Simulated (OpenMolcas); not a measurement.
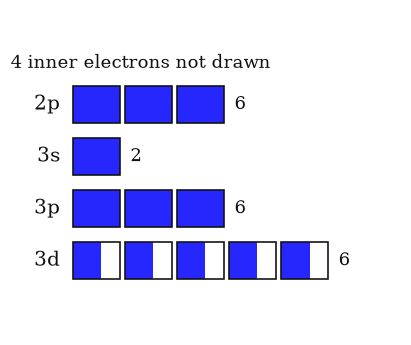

The outer shells of the leading configuration of the lowest level: a box for each of the 2l + 1 orbitals, shaded by the share of the shell that is filled, with the electron count at the right.

Ni⁴⁺: multiconfigurational calculation (part 1 of 2)

Ni⁴⁺, among 6 point charges of −2.2 e at 2.14 Å, trigonal antiprism (D3d), axial distortion 1.2, whose field is part of the energies. Computed at this level: state-averaged CASSCF, active space 6 electrons in the shell 3d, basis ANO-RCC-VDZP, DKH2 scalar Hamiltonian, spin-orbit coupling by RASSI with atomic mean-field integrals (OpenMolcas).

**Input file**
```
&GATEWAY
Coord
1

Ni 0.0 0.0 0.0
Basis=ANO-RCC-VDZP
Group=XYZ
NoMove
AngMom=0.0 0.0 0.0
AMFI
XField
3 Angstrom 0
0.000000 1.950138 0.881228 -2.200000
1.688869 -0.975069 0.881228 -2.200000
1.688869 0.975069 -0.881228 -2.200000
&SEWARD
&RASSCF
FileOrb=start.orb
Symmetry=1
Spin=5
nActEl=6 0 0
Inactive=3 6
Ras2=5 0
CIRoot=5 5 1
SDav=5
CIMx=300
Iter=120 100
PrWF=0.3
OrbListing=Nothing
MaxOrb=0
>>> COPY $Project.JobIph JOB001
&RASSCF
FileOrb=start.orb
Symmetry=1
Spin=3
nActEl=6 0 0
Inactive=3 6
Ras2=5 0
CIRoot=45 45 1
SDav=45
CIMx=300
Iter=120 100
PrWF=0.3
OrbListing=Nothing
MaxOrb=0
>>> COPY $Project.JobIph JOB002
&RASSCF
FileOrb=start.orb
Symmetry=1
Spin=1
nActEl=6 0 0
Inactive=3 6
Ras2=5 0
CIRoot=50 50 1
SDav=50
CIMx=300
Iter=120 100
PrWF=0.3
OrbListing=Nothing
MaxOrb=0
>>> COPY $Project.JobIph JOB003
&RASSI
NrOfJobIphs=3 5 45 50
1 2 3 4 5
1 2 3 4 5 6 7 8 9 10 11 12 13 14 15 16 17 18 19 20 21 22 23 24 25 26 27
28 29 30 31 32 33 34 35 36 37 38 39 40 41 42 43 44 45
1 2 3 4 5 6 7 8 9 10 11 12 13 14 15 16 17 18 19 20 21 22 23 24 25 26 27
28 29 30 31 32 33 34 35 36 37 38 39 40 41 42 43 44 45 46 47 48 49 50
IphNames
JOB001
JOB002
JOB003
EJob
SpinOrbit
DIPRint=1.0
SOCoupling=1000.0
Subsets=2
Property=9
'ANGMOM' 1 'ANGMOM' 2 'ANGMOM' 3 'MLTPL  1' 1 'MLTPL  1' 2 'MLTPL  1' 3
'AMFI' 1 'AMFI' 2 'AMFI' 3
SOProperty=3
'ANGMOM' 1 'ANGMOM' 2 'ANGMOM' 3
```

The file start.orb holds starting orbitals from an earlier step. A driver script formed the levels outside the program, from RASSI's spin-orbit matrix and the active-space energies, averaged over the components of each term or state.

Hardware: 1 thread of Arm Neoverse V1, 24 GiB of memory available, shared host.

Command:
```bash
OMP_NUM_THREADS=1 MOLCAS_MEM=1689 MOLCAS_PROJECT=a pymolcas a.inp > a.log  # once for each step of the input, in one work folder
```

**The program's output (extracts)**
```
--- SEWARD ---
Basis set label: NI.ANO-RCC...5S4P2D1F.

      Electronic valence basis set:
      ------------------
      Associated Effective Charge  28.000000 au
      Associated Actual Charge     28.000000 au
      Nuclear Model: Point charge

      Shell  nPrim  nBasis  Cartesian Spherical Contaminant
         s      21       5        X
         p      15       4        X
         d      10       2                 X
         f       6       1                 X
                  Relativistic Douglas-Kroll-Hess integrals:
                    - DKH order of Hamiltonian: 2
                    - DKH order of Properties : 0
                  Atomic mean-field integrals
--- RASSCF ---
Wave function specifications:
      -----------------------------

      Number of closed shell electrons          18
      Number of electrons in active shells       6
      Max number of holes in RAS1 space          0
      Max nr of electrons in RAS3 space          0
      Number of inactive orbitals                9
      Number of active orbitals                  5
      Number of secondary orbitals              20
      Spin quantum number                      2.0
      State symmetry                             1
Orbital specifications:
      -----------------------

      Symmetry species                           1   2
                                                ag  au
      Frozen orbitals                            0   0
      Inactive orbitals                          3   6
      Active orbitals                            5   0
      RAS1 orbitals                              0   0
      RAS2 orbitals                              5   0
      RAS3 orbitals                              0   0
      Secondary orbitals                         7  13
      Deleted orbitals                           0   0
      Number of basis functions                 15  19
      Number of CSFs                             5
      Number of root(s) required                 5
      Iter CI   SX   CI       RASSCF       Energy    max ROT     max BLB   max BLB  Level Ln srch  Step   QN
          iter iter root      energy       change     param      element    value   shift minimum  type update
 Nr of preliminary CI iterations:   1
      Total energies have been shifted. Add                -1000.00 au
        1   1    6    0  -527.16446979    0.00E+00  -2.09E-01*   4  11 1  8.73E-01*  0.00   0.00    SX    NO
        2   1    6    0  -528.01268134   -8.48E-01* -4.13E-02    6  12 2  4.13E-01*  0.00   0.00    SX    NO
        3   1    6    0  -528.04902060   -3.63E-02*  3.32E-02    4  10 2 -9.95E-02*  0.00   0.00    SX    NO
        4   1    6    0  -528.05642897   -7.41E-03* -1.81E-02    6  12 2  7.50E-02*  0.00   0.00    SX    NO
        5   1    6    0  -528.05870274   -2.27E-03* -6.70E-03    4  10 2 -4.17E-02*  0.00   0.63    QN   YES
        6   1    5    0  -528.05997566   -1.27E-03* -3.10E-04    5  11 2 -1.19E-03*  0.00   1.04    QN   YES
        7   1    3    0  -528.05997756   -1.91E-06*  5.33E-06    6  12 2  5.93E-05   0.00   1.00    QN   YES
        8   1    3    0  -528.05997757   -1.31E-09   1.82E-06    6  12 2  7.41E-06   0.00   1.13    QN   YES
      Convergence after  8 iterations
        9   1    3    0  -528.05997757   -2.41E-11   1.82E-06    6  10 1  7.92E-07   0.00   1.13    QN   YES
      Natural orbitals and occupation numbers for root  1
      sym 1:   1.000000   1.000000   2.000000   1.000000   1.000000
      Natural orbitals and occupation numbers for root  2
      sym 1:   1.000000   1.000000   1.000000   2.000000   1.000000
      Natural orbitals and occupation numbers for root  3
      sym 1:   1.000000   1.000000   1.000000   1.000000   2.000000
::    RASSCF root number  1 Total energy:  -1528.07572162
::    RASSCF root number  2 Total energy:  -1528.06654290
::    RASSCF root number  3 Total energy:  -1528.06654290
::    RASSCF root number  4 Total energy:  -1528.04554020
::    RASSCF root number  5 Total energy:  -1528.04554020
--- RASSCF ---
Wave function specifications:
      -----------------------------

      Number of closed shell electrons          18
      Number of electrons in active shells       6
      Max number of holes in RAS1 space          0
      Max nr of electrons in RAS3 space          0
      Number of inactive orbitals                9
      Number of active orbitals                  5
      Number of secondary orbitals              20
      Spin quantum number                      1.0
      State symmetry                             1
Orbital specifications:
      -----------------------

      Symmetry species                           1   2
                                                ag  au
      Frozen orbitals                            0   0
      Inactive orbitals                          3   6
      Active orbitals                            5   0
      RAS1 orbitals                              0   0
      RAS2 orbitals                              5   0
      RAS3 orbitals                              0   0
      Secondary orbitals                         7  13
      Deleted orbitals                           0   0
      Number of basis functions                 15  19
      Number of CSFs                            45
      Number of root(s) required                45
      Iter CI   SX   CI       RASSCF       Energy    max ROT     max BLB   max BLB  Level Ln srch  Step   QN
          iter iter root      energy       change     param      element    value   shift minimum  type update
 Nr of preliminary CI iterations:   1
      Total energies have been shifted. Add                -1000.00 au
        1   1    5    0  -527.85651249    0.00E+00   9.15E-03    7  14 1 -2.37E-02*  0.00   0.00    SX    NO
        2   1    5    0  -527.85714727   -6.35E-04* -3.80E-03    6  10 2 -1.89E-02*  0.00   0.00    SX    NO
        3   1    5    0  -527.85726560   -1.18E-04* -2.49E-03    6  10 2  9.01E-03*  0.00   0.00    SX    NO
        4   1    5    0  -527.85730578   -4.02E-05* -1.46E-03    6  10 2 -5.68E-03*  0.00   0.00    SX    NO
        5   1    5    0  -527.85732019   -1.44E-05* -5.48E-04    6  10 2  3.36E-03*  0.00   0.63    QN   YES
        6   1    3    0  -527.85732820   -8.01E-06*  1.13E-06    7  14 1 -4.43E-06   0.00   1.00    QN   YES
        7   1    2    0  -527.85732820   -3.14E-11  -6.62E-08    4  12 2 -2.41E-07   0.00   1.01    QN   YES
      Convergence after  7 iterations
        8   1    2    0  -527.85732820    1.36E-12  -6.62E-08    4  12 2 -3.12E-08   0.00   1.01    QN   YES
      Natural orbitals and occupation numbers for root  1
      sym 1:   1.245544   0.927161   1.782487   0.835691   1.209117
      Natural orbitals and occupation numbers for root  2
      sym 1:   1.218762   0.833403   1.782507   0.929342   1.235986
      Natural orbitals and occupation numbers for root  3
      sym 1:   1.377485   0.762395   1.720240   0.762395   1.377485
::    RASSCF root number  1 Total energy:  -1527.93651547
::    RASSCF root number  2 Total energy:  -1527.93651547
::    RASSCF root number  3 Total energy:  -1527.93586441
::    RASSCF root number  4 Total energy:  -1527.93481175
::    RASSCF root number  5 Total energy:  -1527.93481175
::    RASSCF root number  6 Total energy:  -1527.93349271
::    RASSCF root number  7 Total energy:  -1527.92932587
::    RASSCF root number  8 Total energy:  -1527.92932587
::    RASSCF root number  9 Total energy:  -1527.92617714
::    RASSCF root number 10 Total energy:  -1527.92617714
::    RASSCF root number 11 Total energy:  -1527.92415287
::    RASSCF root number 12 Total energy:  -1527.91833968
::    RASSCF root number 13 Total energy:  -1527.91713934
::    RASSCF root number 14 Total energy:  -1527.91713934
::    RASSCF root number 15 Total energy:  -1527.91127996
::    RASSCF root number 16 Total energy:  -1527.91127996
::    RASSCF root number 17 Total energy:  -1527.90797137
::    RASSCF root number 18 Total energy:  -1527.90639448
::    RASSCF root number 19 Total energy:  -1527.90553349
::    RASSCF root number 20 Total energy:  -1527.90553349
::    RASSCF root number 21 Total energy:  -1527.90334494
::    RASSCF root number 22 Total energy:  -1527.89949510
::    RASSCF root number 23 Total energy:  -1527.89679013
::    RASSCF root number 24 Total energy:  -1527.89679013
::    RASSCF root number 25 Total energy:  -1527.89050398
::    RASSCF root number 26 Total energy:  -1527.89050398
::    RASSCF root number 27 Total energy:  -1527.88656128
::    RASSCF root number 28 Total energy:  -1527.88651040
::    RASSCF root number 29 Total energy:  -1527.88646078
::    RASSCF root number 30 Total energy:  -1527.88646078
--- RASSCF ---
Wave function specifications:
      -----------------------------

      Number of closed shell electrons          18
      Number of electrons in active shells       6
      Max number of holes in RAS1 space          0
      Max nr of electrons in RAS3 space          0
      Number of inactive orbitals                9
      Number of active orbitals                  5
      Number of secondary orbitals              20
      Spin quantum number                      0.0
      State symmetry                             1
Orbital specifications:
      -----------------------

      Symmetry species                           1   2
                                                ag  au
      Frozen orbitals                            0   0
      Inactive orbitals                          3   6
      Active orbitals                            5   0
      RAS1 orbitals                              0   0
      RAS2 orbitals                              5   0
      RAS3 orbitals                              0   0
      Secondary orbitals                         7  13
      Deleted orbitals                           0   0
      Number of basis functions                 15  19
      Number of CSFs                            50
      Number of root(s) required                50
      Iter CI   SX   CI       RASSCF       Energy    max ROT     max BLB   max BLB  Level Ln srch  Step   QN
          iter iter root      energy       change     param      element    value   shift minimum  type update
 Nr of preliminary CI iterations:   1
      Total energies have been shifted. Add                -1000.00 au
        1   1    5    0  -527.75641159    0.00E+00  -4.22E-03    4  11 1 -1.15E-02*  0.00   0.00    SX    NO
        2   1    5    0  -527.75657032   -1.59E-04*  1.67E-03    5  11 2 -9.50E-03*  0.00   0.00    SX    NO
        3   1    5    0  -527.75659991   -2.96E-05*  1.11E-03    5  11 2  4.53E-03*  0.00   0.00    SX    NO
        4   1    5    0  -527.75661005   -1.01E-05* -6.50E-04    5  11 2 -2.86E-03*  0.00   0.00    SX    NO
        5   1    5    0  -527.75661370   -3.64E-06*  2.44E-04    5  11 2  1.70E-03*  0.00   0.63    QN   YES
        6   1    2    0  -527.75661574   -2.04E-06* -3.47E-07    4  11 1 -1.32E-06   0.00   1.00    QN   YES
        7   1    2    0  -527.75661574   -6.37E-12   5.88E-08    5  11 2 -1.59E-07   0.00   1.01    QN   YES
      Convergence after  7 iterations
        8   1    2    0  -527.75661574    0.00E+00   5.88E-08    5  11 2 -1.26E-08   0.00   1.01    QN   YES
      Natural orbitals and occupation numbers for root  1
      sym 1:   1.291601   0.718424   1.979951   0.718424   1.291601
      Natural orbitals and occupation numbers for root  2
      sym 1:   1.197467   0.807655   1.989757   0.807655   1.197467
      Natural orbitals and occupation numbers for root  3
      sym 1:   1.587945   1.069229   1.033479   0.735069   1.574277
::    RASSCF root number  1 Total energy:  -1527.87867934
::    RASSCF root number  2 Total energy:  -1527.87836857
::    RASSCF root number  3 Total energy:  -1527.86942244
::    RASSCF root number  4 Total energy:  -1527.86942244
::    RASSCF root number  5 Total energy:  -1527.86747011
::    RASSCF root number  6 Total energy:  -1527.86646205
::    RASSCF root number  7 Total energy:  -1527.86646205
::    RASSCF root number  8 Total energy:  -1527.86092937
::    RASSCF root number  9 Total energy:  -1527.86092937
::    RASSCF root number 10 Total energy:  -1527.86023393
::    RASSCF root number 11 Total energy:  -1527.86023393
::    RASSCF root number 12 Total energy:  -1527.85935840
::    RASSCF root number 13 Total energy:  -1527.85865186
::    RASSCF root number 14 Total energy:  -1527.85024693
::    RASSCF root number 15 Total energy:  -1527.85010143
::    RASSCF root number 16 Total energy:  -1527.84971139
::    RASSCF root number 17 Total energy:  -1527.84971139
::    RASSCF root number 18 Total energy:  -1527.84921116
::    RASSCF root number 19 Total energy:  -1527.84921116
::    RASSCF root number 20 Total energy:  -1527.84640424
::    RASSCF root number 21 Total energy:  -1527.84275252
::    RASSCF root number 22 Total energy:  -1527.84275252
::    RASSCF root number 23 Total energy:  -1527.82141070
::    RASSCF root number 24 Total energy:  -1527.81144899
::    RASSCF root number 25 Total energy:  -1527.81144899
::    RASSCF root number 26 Total energy:  -1527.79463139
::    RASSCF root number 27 Total energy:  -1527.79463139
::    RASSCF root number 28 Total energy:  -1527.78693628
::    RASSCF root number 29 Total energy:  -1527.77829316
::    RASSCF root number 30 Total energy:  -1527.77792113
```

(Continued in part 2.) Outcome of the run: converged.

The OpenMolcas run behind this needed 24 s of wall time on one thread of Arm Neoverse V1. The machine was shared with other jobs, which can slow a run.
